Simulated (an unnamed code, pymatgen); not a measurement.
# Lattice constants of Ta₃Sb: measured and computed

Ta₃Sb, cubic, space group Pm3̄n (No. 223); a = 5.265 Å, as measured (Zeitschrift fuer Physik 230, 443 (1970)). The cell and the atoms were relaxed at zero pressure with six functionals in the unnamed code.

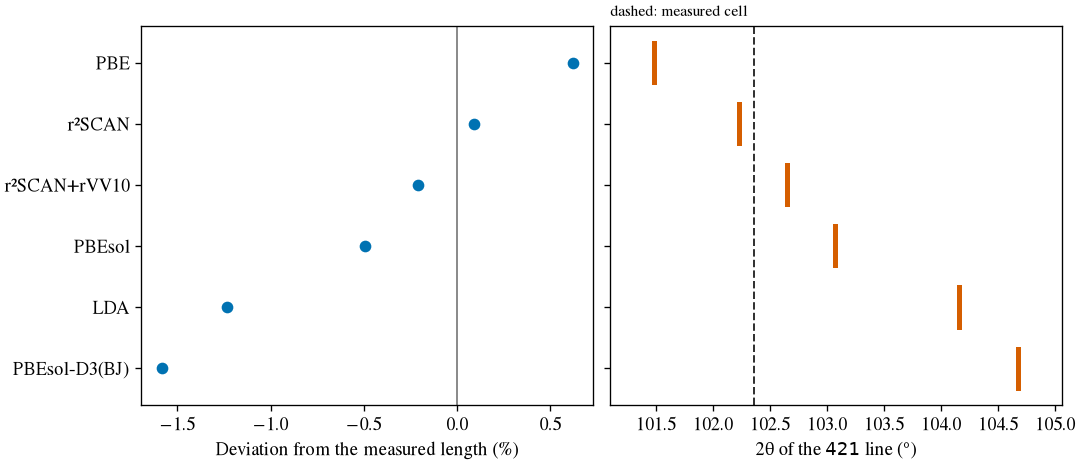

r²SCAN comes closest to the measured volume (+0.3 %); PBEsol-D3(BJ) gives the smallest cell (−4.7 %) and PBE the largest (+1.9 %). LDA, PBEsol and PBE follow in their usual order: LDA binds most strongly, PBE least. The dispersion correction in PBEsol-D3(BJ) makes the cell's volume 3.2 % smaller than with PBEsol alone. In a powder pattern that matters: with Co Kα radiation (1.7903 Å) the (421) line stands at 102.36° for the measured cell and between 101.48° and 104.68° for the computed ones, a smaller cell giving the larger angle. The computed cells leave out thermal expansion and zero-point motion, which usually make a real cell slightly larger; the temperature of the measurement isn't recorded.

| functional | a (Å) | volume (%) |
| --- | --- | --- |
| measured | 5.265 |  |
| PBEsol-D3(BJ) | 5.182 | −4.7 |
| LDA | 5.200 | −3.7 |
| PBEsol | 5.239 | −1.5 |
| r²SCAN+rVV10 | 5.254 | −0.6 |
| r²SCAN | 5.270 | +0.3 |
| PBE | 5.298 | +1.9 |

Run times and hardware (Ta3Sb), all on 4 threads of Arm Neoverse V1, shared host:

| program | run | level | atoms | k-mesh | cutoff | wall time |
| --- | --- | --- | --- | --- | --- | --- |
| pymatgen | X-ray powder pattern | – | – | – | – | 2.4 s |
| unnamed code | cell relaxation | PBEsol | 8 | 6×6×6 | 420 eV | 16 s |
| unnamed code | cell relaxation | PBE | 8 | 6×6×6 | 420 eV | 15 s |
| unnamed code | cell relaxation | LDA | 8 | 6×6×6 | 420 eV | 18 s |
| unnamed code | cell relaxation | r2SCAN | 8 | 6×6×6 | 500 eV | 23 s |
| unnamed code | cell relaxation | r2SCAN+rVV10 | 8 | 6×6×6 | 500 eV | 31 s |
| unnamed code | cell relaxation | PBEsol-D3(BJ) | 8 | 6×6×6 | 420 eV | 16 s |
